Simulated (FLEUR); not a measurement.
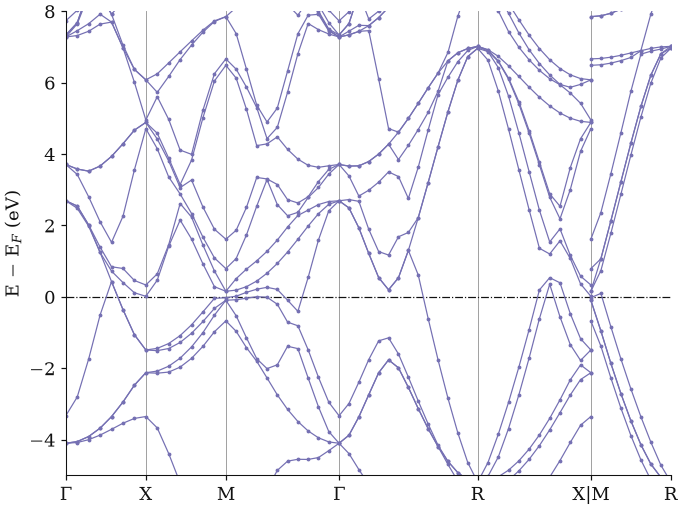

Band structure. Energies are counted from the Fermi level.

Q: What lattice type does the k path imply?

A: A simple cubic lattice: the path Γ–X–M–Γ–R–X|M–R runs through the special points of its Brillouin zone.

System: GaGe3, space group Pm-3m, 4 atoms in the cell.

```cif
data_structure
_symmetry_space_group_name_H-M 'Pm-3m'
_symmetry_Int_Tables_number 221
_cell_length_a 4.2785
_cell_length_b 4.2785
_cell_length_c 4.2785
_cell_angle_alpha 90.000
_cell_angle_beta 90.000
_cell_angle_gamma 90.000
_cell_volume 78.32
loop_
_atom_site_label
_atom_site_type_symbol
_atom_site_symmetry_multiplicity
_atom_site_Wyckoff_symbol
_atom_site_fract_x
_atom_site_fract_y
_atom_site_fract_z
_atom_site_occupancy
Ge1 Ge 3 c 0.50000 0.50000 0.00000 1
Ga1 Ga 1 a 0.00000 0.00000 0.00000 1
```

Method: r2SCAN, all-electron, no spin polarisation, no spin-orbit coupling, 6×6×6 k mesh, Fermi-Dirac smearing of 0.05 eV (FLEUR).

Q: Is there a gap at the Fermi level?

A: A metal: bands cross the Fermi level along this path.

The meta-GGA is that of a development version, with a GGA for the radial functions and cores and without core tails. The k mesh is thin for a metal, so its Fermi level is uncertain. The cell comes from a database of computed structures, and whether it is the stable form of this composition wasn't checked. Bands are joined in order of energy, so crossings between the computed points show as kinks or gaps.

The r2SCAN band structure behind this (4 atoms in its input) took 2.6 min of wall time on one thread of Arm Neoverse V1. Command: `inpgen -f crystal.txt -profile fastHighL; fleur_MPI; fleur_MPI (bands)`. The host was shared with other jobs.
